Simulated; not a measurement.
# The two refractive indices of ZnGeP₂

ZnGeP₂, tetragonal, space group I4̄2d (No. 122), a = 5.460 Å and c = 10.760 Å. The program computed the response with PBEsol, from independent transitions between the bands, on a mesh of 8 × 8 × 8 k-points with the bands interpolated in between.

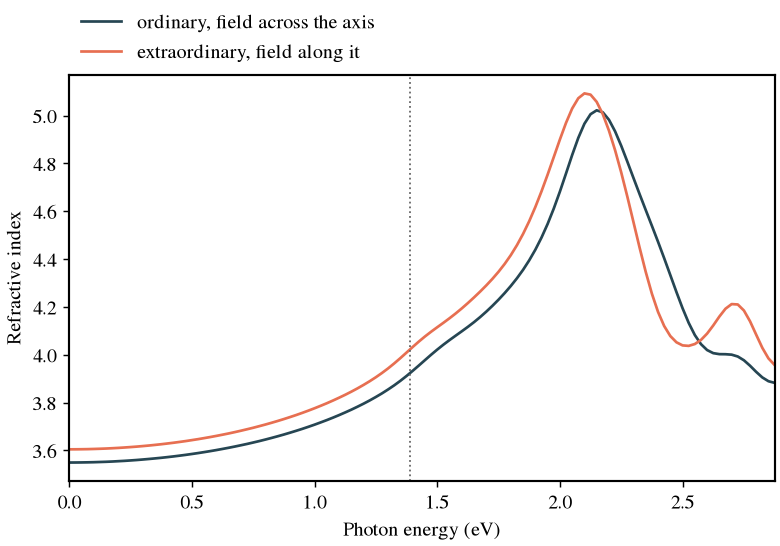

| photon energy (eV) | ordinary | extraordinary | difference |
| --- | --- | --- | --- |
| 0 | 3.550 | 3.605 | 0.055 |
| 1 | 3.708 | 3.777 | 0.069 |

In this calculation the crystal is optically positive below the gap: light polarised along the optic axis sees the higher index, and the difference far below the gap is 0.055. At 1.3 eV, just below the smallest vertical gap of 1.39 eV, it is 0.088. The dotted line marks that gap. Local fields are left out. They act differently on the two directions and can change the difference.

Excitons, which would raise the index near the gap, are left out. PBEsol as a rule gives too small a gap, and with it too large a refractive index.

Run time: 91 s on 8 threads of Intel Xeon at 2.70GHz, shared host (SCF, optical response and bands, PBEsol, ZnGeP2, 8 atoms, k-mesh 6×6×6, cutoff 420 eV, dense mesh 8×8×8).
